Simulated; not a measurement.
Geometry relaxation of CH7OS (charge +1) (part 1 of 3)

The run: geometry relaxation of CH7OS, charge +1, SMILES [OH3+].CS. Method and program: RKS PBE-D4/def2-SVP.

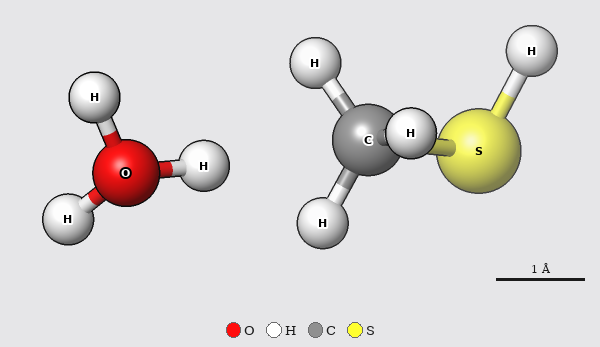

**Figure 1.** The starting structure (ball-and-stick view, seen at a tilt). Bond lengths as drawn: C–H 1.09 Å, C–S 1.85 Å, H–O 0.98 to 1.02 Å and H–S 1.33 Å.

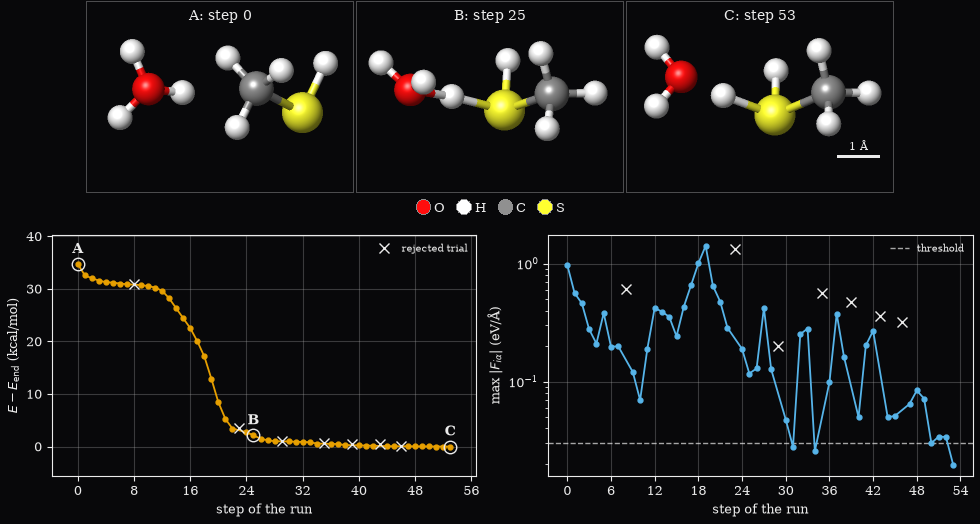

**Figure 2.** Frames of the relaxation (ball-and-stick view, seen at a tilt) above the curves, on which the letters mark them (the first geometry is step 0 here and step 1 in the log).

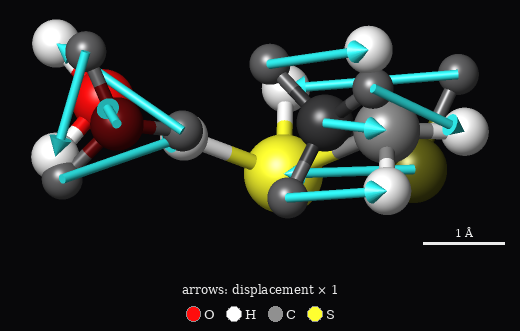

**Figure 3.** Start (faint) and end (solid) with the displacements as teal arrows, at true length (ball-and-stick view, seen at a tilt). The two geometries are laid on each other by the best rigid fit. The energy falls by 34.7 kcal/mol in 53 geometry steps. Largest force component: 0.97 eV/Å at the start, 0.02 eV/Å at the end. The line search rejected the trial steps at points 8, 23, 29, 35, 39, 43, 46 (counted from 0) and went back. The atom that moves furthest after the best rigid fit is H10 (2.16 Å). Largest moves by element: H 2.16 Å, S 1.75 Å, C 0.91 Å, O 0.71 Å. Among the contacts that change: H2–S6 5.157 → 1.532 Å, O1–H2 0.982 → 1.390 Å, O1–H4 1.024 → 0.981 Å, S6–H10 1.330 → 1.369 Å. New bonds form: H2–S6 (5.16 → 1.53 Å). Bonds break: O1–H2 (0.98 → 1.39 Å). Among the angles that change: H3–O1–H4 112.9° → 106.2°, H8–C5–H9 115.2° → 110.8°, S6–C5–H9 107.3° → 111.2°. (Atoms are counted from 1 in the order of the input.)

The input and output of the run follow.

## The input
```yaml
crystal:
  periodic: [false, false, false]
  atoms:
    - {symbol: O, position_ang: [-0.002400, 0.158500, -2.129000]}
    - {symbol: H, position_ang: [-0.761800, -0.201100, -2.636400]}
    - {symbol: H, position_ang: [0.850500, -0.202100, -2.453500]}
    - {symbol: H, position_ang: [-0.113900, 0.067600, -1.115400]}
    - {symbol: C, position_ang: [-0.009700, 0.170300, 0.878500]}
    - {symbol: S, position_ang: [-0.699700, -0.321300, 2.518400]}
    - {symbol: H, position_ang: [0.592900, 1.066800, 0.990900]}
    - {symbol: H, position_ang: [-0.916100, 0.383700, 0.306700]}
    - {symbol: H, position_ang: [0.584700, -0.668600, 0.512100]}
    - {symbol: H, position_ang: [0.475600, -0.453800, 3.127700]}
basis:
  gaussian: {orbitals: def2-SVP}
total_charge: 1
hamiltonian: {xc: pbe, dispersion: d4}
relax: {f_tol: 0.03, max_steps: 250}
```

Command:
```bash
dft run in.yaml --threads 4 --pin off --events-out ev --progress --plain --max-ram 9574MiB
```

## What the program printed
```
Functional definition: PBE
  name "PBE"
  cite "Perdew, Burke & Ernzerhof, Phys. Rev. Lett. 77, 3865 (1996) doi:10.1103/PhysRevLett.77.3865"
  parent pbe
  parameter kappa = 0.804
  parameter beta = 0.06672455060314922
  exchange = pbe_x(kappa = kappa, mu = beta*pi^2/3)
  correlation = pbe_c(beta = beta)
912 factors; their error is unknown
mean field evaluation 1: about -13995.4093 eV, gradient 8.6e1 eV
mean field evaluation 2: about -13974.6991 eV, gradient 1.2e2 eV
mean field evaluation 4: about -14010.3813 eV, gradient 5.1e0 eV
mean field evaluation 8: about -14010.4622 eV, gradient 5.4e-2 eV
mean field evaluation 16: about -14010.4250 eV, gradient 7.6e-5 eV
mean field -14010.42500999 eV, -514.8736225101 hartree, gradient 7.6e-5 eV, S^2 0.000000; 0 other end points of the search recorded, 0 dependent functions left out
the calculation of the forces begins
reference -14010.42504084 eV, -514.8736236435 hartree; 18, 18 occupied and 63, 63 virtual orbitals, 912 factors
relax step   1: F+E_penalty+E_count = -14010.52051637 eV  Δ(F+E_penalty+E_count) = +0.000e0 eV  max|allowed force component| = 9.734e-1 eV/Å  Δτ_max = 0.0000 Å  (25 SCF iters, accepted)
these checks for a lower state are left out or cut short: starts, cluster_reference, orbital_swaps, neighbouring_geometries, increment
912 factors; their error is unknown
mean field -14010.51525752 eV, -514.8769390454 hartree, gradient 2.2e-5 eV, S^2 0.000000; 0 other end points of the search recorded, 0 dependent functions left out
[... from here on the field's lines of each further geometry are left out, up to the last ...]
relax step   2: F+E_penalty+E_count = -14010.61409291 eV  Δ(F+E_penalty+E_count) = -9.358e-2 eV  max|allowed force component| = 5.625e-1 eV/Å  Δτ_max = 0.1950 Å  (27 SCF iters, accepted)
relax step   3: F+E_penalty+E_count = -14010.63742637 eV  Δ(F+E_penalty+E_count) = -2.333e-2 eV  max|allowed force component| = 4.604e-1 eV/Å  Δτ_max = 0.1832 Å  (27 SCF iters, accepted)
relax step   4: F+E_penalty+E_count = -14010.65682754 eV  Δ(F+E_penalty+E_count) = -1.940e-2 eV  max|allowed force component| = 2.772e-1 eV/Å  Δτ_max = 0.0606 Å  (27 SCF iters, accepted)
relax step   5: F+E_penalty+E_count = -14010.67018202 eV  Δ(F+E_penalty+E_count) = -1.335e-2 eV  max|allowed force component| = 2.100e-1 eV/Å  Δτ_max = 0.1276 Å  (28 SCF iters, accepted)
relax step   6: F+E_penalty+E_count = -14010.67330284 eV  Δ(F+E_penalty+E_count) = -3.121e-3 eV  max|allowed force component| = 3.801e-1 eV/Å  Δτ_max = 0.1579 Å  (28 SCF iters, accepted)
relax step   7: F+E_penalty+E_count = -14010.68105419 eV  Δ(F+E_penalty+E_count) = -7.751e-3 eV  max|allowed force component| = 1.978e-1 eV/Å  Δτ_max = 0.0517 Å  (27 SCF iters, accepted)
relax step   8: F+E_penalty+E_count = -14010.68723768 eV  Δ(F+E_penalty+E_count) = -6.183e-3 eV  max|allowed force component| = 1.986e-1 eV/Å  Δτ_max = 0.0951 Å  (27 SCF iters, accepted)
relax step   9: F+E_penalty+E_count = -14010.68531845 eV  Δ(F+E_penalty+E_count) = +1.919e-3 eV  max|allowed force component| = 6.100e-1 eV/Å  Δτ_max = 0.1953 Å  (27 SCF iters, rejected (line search))
relax step  10: F+E_penalty+E_count = -14010.69428136 eV  Δ(F+E_penalty+E_count) = -7.044e-3 eV  max|allowed force component| = 1.203e-1 eV/Å  Δτ_max = 0.0974 Å  (26 SCF iters, accepted)
relax step  11: F+E_penalty+E_count = -14010.70189528 eV  Δ(F+E_penalty+E_count) = -7.614e-3 eV  max|allowed force component| = 6.957e-2 eV/Å  Δτ_max = 0.0975 Å  (27 SCF iters, accepted)
relax step  12: F+E_penalty+E_count = -14010.71447179 eV  Δ(F+E_penalty+E_count) = -1.258e-2 eV  max|allowed force component| = 1.903e-1 eV/Å  Δτ_max = 0.1428 Å  (26 SCF iters, accepted)
relax step  13: F+E_penalty+E_count = -14010.74091193 eV  Δ(F+E_penalty+E_count) = -2.644e-2 eV  max|allowed force component| = 4.209e-1 eV/Å  Δτ_max = 0.1907 Å  (27 SCF iters, accepted)
relax step  14: F+E_penalty+E_count = -14010.80340508 eV  Δ(F+E_penalty+E_count) = -6.249e-2 eV  max|allowed force component| = 3.912e-1 eV/Å  Δτ_max = 0.1903 Å  (26 SCF iters, accepted)
relax step  15: F+E_penalty+E_count = -14010.88556807 eV  Δ(F+E_penalty+E_count) = -8.216e-2 eV  max|allowed force component| = 3.537e-1 eV/Å  Δτ_max = 0.1933 Å  (26 SCF iters, accepted)
relax step  16: F+E_penalty+E_count = -14010.96741187 eV  Δ(F+E_penalty+E_count) = -8.184e-2 eV  max|allowed force component| = 2.420e-1 eV/Å  Δτ_max = 0.1952 Å  (26 SCF iters, accepted)
relax step  17: F+E_penalty+E_count = -14011.04907304 eV  Δ(F+E_penalty+E_count) = -8.166e-2 eV  max|allowed force component| = 4.305e-1 eV/Å  Δτ_max = 0.1950 Å  (25 SCF iters, accepted)
relax step  18: F+E_penalty+E_count = -14011.15725956 eV  Δ(F+E_penalty+E_count) = -1.082e-1 eV  max|allowed force component| = 6.566e-1 eV/Å  Δτ_max = 0.1951 Å  (25 SCF iters, accepted)
relax step  19: F+E_penalty+E_count = -14011.28230434 eV  Δ(F+E_penalty+E_count) = -1.250e-1 eV  max|allowed force component| = 1.004e0 eV/Å  Δτ_max = 0.1962 Å  (26 SCF iters, accepted)
relax step  20: F+E_penalty+E_count = -14011.46576697 eV  Δ(F+E_penalty+E_count) = -1.835e-1 eV  max|allowed force component| = 1.415e0 eV/Å  Δτ_max = 0.1996 Å  (27 SCF iters, accepted)
relax step  21: F+E_penalty+E_count = -14011.66082992 eV  Δ(F+E_penalty+E_count) = -1.951e-1 eV  max|allowed force component| = 6.471e-1 eV/Å  Δτ_max = 0.1945 Å  (28 SCF iters, accepted)
relax step  22: F+E_penalty+E_count = -14011.79812693 eV  Δ(F+E_penalty+E_count) = -1.373e-1 eV  max|allowed force component| = 4.762e-1 eV/Å  Δτ_max = 0.1947 Å  (28 SCF iters, accepted)
relax step  23: F+E_penalty+E_count = -14011.87754162 eV  Δ(F+E_penalty+E_count) = -7.941e-2 eV  max|allowed force component| = 2.853e-1 eV/Å  Δτ_max = 0.1940 Å  (27 SCF iters, accepted)
relax step  24: F+E_penalty+E_count = -14011.87317033 eV  Δ(F+E_penalty+E_count) = +4.371e-3 eV  max|allowed force component| = 1.340e0 eV/Å  Δτ_max = 0.1950 Å  (27 SCF iters, rejected (line search))
relax step  25: F+E_penalty+E_count = -14011.90824041 eV  Δ(F+E_penalty+E_count) = -3.070e-2 eV  max|allowed force component| = 1.891e-1 eV/Å  Δτ_max = 0.0974 Å  (26 SCF iters, accepted)
relax step  26: F+E_penalty+E_count = -14011.93369705 eV  Δ(F+E_penalty+E_count) = -2.546e-2 eV  max|allowed force component| = 1.170e-1 eV/Å  Δτ_max = 0.0998 Å  (27 SCF iters, accepted)
relax step  27: F+E_penalty+E_count = -14011.96096614 eV  Δ(F+E_penalty+E_count) = -2.727e-2 eV  max|allowed force component| = 1.292e-1 eV/Å  Δτ_max = 0.1498 Å  (26 SCF iters, accepted)
relax step  28: F+E_penalty+E_count = -14011.97451587 eV  Δ(F+E_penalty+E_count) = -1.355e-2 eV  max|allowed force component| = 4.209e-1 eV/Å  Δτ_max = 0.1935 Å  (25 SCF iters, accepted)
relax step  29: F+E_penalty+E_count = -14011.98219690 eV  Δ(F+E_penalty+E_count) = -7.681e-3 eV  max|allowed force component| = 1.268e-1 eV/Å  Δτ_max = 0.0701 Å  (26 SCF iters, accepted)
relax step  30: F+E_penalty+E_count = -14011.97666152 eV  Δ(F+E_penalty+E_count) = +5.535e-3 eV  max|allowed force component| = 2.011e-1 eV/Å  Δτ_max = 0.0943 Å  (26 SCF iters, rejected (line search))
relax step  31: F+E_penalty+E_count = -14011.98399433 eV  Δ(F+E_penalty+E_count) = -1.797e-3 eV  max|allowed force component| = 4.762e-2 eV/Å  Δτ_max = 0.0471 Å  (26 SCF iters, accepted)
relax step  32: F+E_penalty+E_count = -14011.98682392 eV  Δ(F+E_penalty+E_count) = -2.830e-3 eV  max|allowed force component| = 2.792e-2 eV/Å  Δτ_max = 0.1000 Å  (26 SCF iters, accepted)
relax step  33: F+E_penalty+E_count = -14011.98806495 eV  Δ(F+E_penalty+E_count) = -1.241e-3 eV  max|allowed force component| = 2.521e-1 eV/Å  Δτ_max = 0.0859 Å  (26 SCF iters, accepted)
relax step  34: F+E_penalty+E_count = -14011.99023713 eV  Δ(F+E_penalty+E_count) = -2.172e-3 eV  max|allowed force component| = 2.813e-1 eV/Å  Δτ_max = 0.0863 Å  (26 SCF iters, accepted)
relax step  35: F+E_penalty+E_count = -14012.00123146 eV  Δ(F+E_penalty+E_count) = -1.099e-2 eV  max|allowed force component| = 2.572e-2 eV/Å  Δτ_max = 0.2000 Å  (26 SCF iters, accepted)
relax step  36: F+E_penalty+E_count = -14011.99688586 eV  Δ(F+E_penalty+E_count) = +4.346e-3 eV  max|allowed force component| = 5.608e-1 eV/Å  Δτ_max = 0.1718 Å  (26 SCF iters, rejected (line search))
relax step  37: F+E_penalty+E_count = -14012.00472863 eV  Δ(F+E_penalty+E_count) = -3.497e-3 eV  max|allowed force component| = 9.847e-2 eV/Å  Δτ_max = 0.0846 Å  (26 SCF iters, accepted)
relax step  38: F+E_penalty+E_count = -14012.00507256 eV  Δ(F+E_penalty+E_count) = -3.439e-4 eV  max|allowed force component| = 3.757e-1 eV/Å  Δτ_max = 0.0989 Å  (26 SCF iters, accepted)
relax step  39: F+E_penalty+E_count = -14012.01385828 eV  Δ(F+E_penalty+E_count) = -8.786e-3 eV  max|allowed force component| = 1.619e-1 eV/Å  Δτ_max = 0.1500 Å  (26 SCF iters, accepted)
relax step  40: F+E_penalty+E_count = -14012.00370188 eV  Δ(F+E_penalty+E_count) = +1.016e-2 eV  max|allowed force component| = 4.684e-1 eV/Å  Δτ_max = 0.1156 Å  (26 SCF iters, rejected (line search))
relax step  41: F+E_penalty+E_count = -14012.01664784 eV  Δ(F+E_penalty+E_count) = -2.790e-3 eV  max|allowed force component| = 4.984e-2 eV/Å  Δτ_max = 0.0573 Å  (26 SCF iters, accepted)
relax step  42: F+E_penalty+E_count = -14012.01824203 eV  Δ(F+E_penalty+E_count) = -1.594e-3 eV  max|allowed force component| = 2.023e-1 eV/Å  Δτ_max = 0.0987 Å  (26 SCF iters, accepted)
relax step  43: F+E_penalty+E_count = -14012.01965282 eV  Δ(F+E_penalty+E_count) = -1.411e-3 eV  max|allowed force component| = 2.694e-1 eV/Å  Δτ_max = 0.0987 Å  (26 SCF iters, accepted)
relax step  44: F+E_penalty+E_count = -14012.00638628 eV  Δ(F+E_penalty+E_count) = +1.327e-2 eV  max|allowed force component| = 3.598e-1 eV/Å  Δτ_max = 0.0974 Å  (27 SCF iters, rejected (line search))
relax step  45: F+E_penalty+E_count = -14012.02300839 eV  Δ(F+E_penalty+E_count) = -3.356e-3 eV  max|allowed force component| = 4.983e-2 eV/Å  Δτ_max = 0.0487 Å  (26 SCF iters, accepted)
relax step  46: F+E_penalty+E_count = -14012.02380453 eV  Δ(F+E_penalty+E_count) = -7.961e-4 eV  max|allowed force component| = 5.108e-2 eV/Å  Δτ_max = 0.0437 Å  (26 SCF iters, accepted)
relax step  47: F+E_penalty+E_count = -14012.02244539 eV  Δ(F+E_penalty+E_count) = +1.359e-3 eV  max|allowed force component| = 3.229e-1 eV/Å  Δτ_max = 0.1159 Å  (27 SCF iters, rejected (line search))
relax step  48: F+E_penalty+E_count = -14012.02398509 eV  Δ(F+E_penalty+E_count) = -1.806e-4 eV  max|allowed force component| = 6.452e-2 eV/Å  Δτ_max = 0.0579 Å  (26 SCF iters, accepted)
relax step  49: F+E_penalty+E_count = -14012.02492648 eV  Δ(F+E_penalty+E_count) = -9.414e-4 eV  max|allowed force component| = 8.391e-2 eV/Å  Δτ_max = 0.0504 Å  (27 SCF iters, accepted)
relax step  50: F+E_penalty+E_count = -14012.02538663 eV  Δ(F+E_penalty+E_count) = -4.602e-4 eV  max|allowed force component| = 7.170e-2 eV/Å  Δτ_max = 0.0263 Å  (27 SCF iters, accepted)
relax step  51: F+E_penalty+E_count = -14012.02568357 eV  Δ(F+E_penalty+E_count) = -2.969e-4 eV  max|allowed force component| = 3.004e-2 eV/Å  Δτ_max = 0.0236 Å  (28 SCF iters, accepted)
relax step  52: F+E_penalty+E_count = -14012.02586121 eV  Δ(F+E_penalty+E_count) = -1.776e-4 eV  max|allowed force component| = 3.406e-2 eV/Å  Δτ_max = 0.0340 Å  (27 SCF iters, accepted)
relax step  53: F+E_penalty+E_count = -14012.02595870 eV  Δ(F+E_penalty+E_count) = -9.750e-5 eV  max|allowed force component| = 3.390e-2 eV/Å  Δτ_max = 0.0287 Å  (26 SCF iters, accepted)
the calculation of the forces begins
reference -14011.91811595 eV, -514.9284931421 hartree; 18, 18 occupied and 63, 63 virtual orbitals, 912 factors
relax step  54: F+E_penalty+E_count = -14012.02600953 eV  Δ(F+E_penalty+E_count) = -5.082e-5 eV  max|allowed force component| = 1.968e-2 eV/Å  Δτ_max = 0.0151 Å  (27 SCF iters, accepted)
912 factors; their error is unknown
mean field -14011.91808477 eV, -514.9284919960 hartree, gradient 1.1e-5 eV, S^2 0.000000; 1 other end points of the search recorded, 0 dependent functions left out
the calculation of the forces begins
reference -14011.91811595 eV, -514.9284931421 hartree; 18, 18 occupied and 63, 63 virtual orbitals, 912 factors
Total energy: -14012.02604071 eV, -514.9324593038 hartree
Atom 0 at    -0.018935    -0.478057    -1.973080 Å, force    -0.001541    -0.007153    -0.014550 eV/Å
Atom 1 at    -0.282427    -0.688460    -0.624309 Å, force    -0.001019    -0.000254     0.001433 eV/Å
Atom 2 at    -0.806395    -0.498934    -2.558296 Å, force     0.019675    -0.002655     0.008129 eV/Å
Atom 3 at     0.649372    -1.060656    -2.392938 Å, force    -0.017657     0.010416     0.005367 eV/Å
Atom 4 at     0.041122     0.971642     1.299925 Å, force     0.001186     0.001117     0.000015 eV/Å
Atom 5 at    -0.543972    -0.714404     0.885316 Å, force     0.000394    -0.001318    -0.000873 eV/Å
Atom 6 at     0.174195     1.022334     2.396182 Å, force     0.000229     0.000390    -0.000824 eV/Å
Atom 7 at    -0.772295     1.657271     0.997084 Å, force     0.000509    -0.001411     0.000753 eV/Å
Atom 8 at     0.977141     1.212925     0.765869 Å, force    -0.001340    -0.000615     0.000298 eV/Å
Atom 9 at     0.582293    -1.423663     1.204247 Å, force    -0.000436     0.001482     0.000252 eV/Å
Dipole moment:     0.208650    -0.230325    -0.532406 e Å
```

## Trajectory as extended XYZ (Å, eV, eV/Å), 46 of the 54 frames kept, from step=1 to step=54
```
10
Properties=species:S:1:pos:R:3:forces:R:3 step=1 energy=-14010.52052
O    -0.0024    0.1585   -2.1290   -0.0389   0.3257   0.2407
H    -0.7618   -0.2011   -2.6364   -0.2716  -0.1521  -0.1418
H     0.8505   -0.2021   -2.4535    0.2989  -0.1482  -0.0853
H    -0.1139    0.0676   -1.1154    0.0504  -0.0883   0.2302
C    -0.0097    0.1703    0.8785   -0.0908  -0.2460   0.9734
S    -0.6997   -0.3213    2.5184   -0.9404   0.0475  -0.3838
H     0.5929    1.0668    0.9909    0.3784   0.6245  -0.1590
H    -0.9161    0.3837    0.3067   -0.5672   0.1929  -0.4775
H     0.5847   -0.6686    0.5121    0.3806  -0.4674  -0.5119
H     0.4756   -0.4538    3.1277    0.8006  -0.0885   0.3150
10
Properties=species:S:1:pos:R:3:forces:R:3 step=2 energy=-14010.61409
O     0.0081    0.1287   -2.0056    0.2314   0.0257  -0.3950
H    -0.7699   -0.2326   -2.4944   -0.0141  -0.0593  -0.0327
H     0.8620   -0.1661   -2.4170   -0.1922   0.0264   0.0543
H    -0.0308   -0.0580   -0.9915    0.0198  -0.0251   0.3059
C    -0.0306    0.2152    0.8351   -0.5026   0.0099   0.5625
S    -0.7203   -0.3342    2.4583   -0.0432   0.0233  -0.3783
H     0.5950    1.1151    0.9388    0.1421   0.1600  -0.0850
H    -0.9508    0.4764    0.2724   -0.0544   0.1304  -0.0793
H     0.5477   -0.6150    0.3754    0.1896  -0.2269  -0.1052
H     0.4898   -0.5295    3.0287    0.2235  -0.0643   0.1529
```

Run time: the run behind this (10 atoms in its input) took 36 s on 4 threads of Arm Neoverse V1. The host was shared with other jobs. The program was a development build.
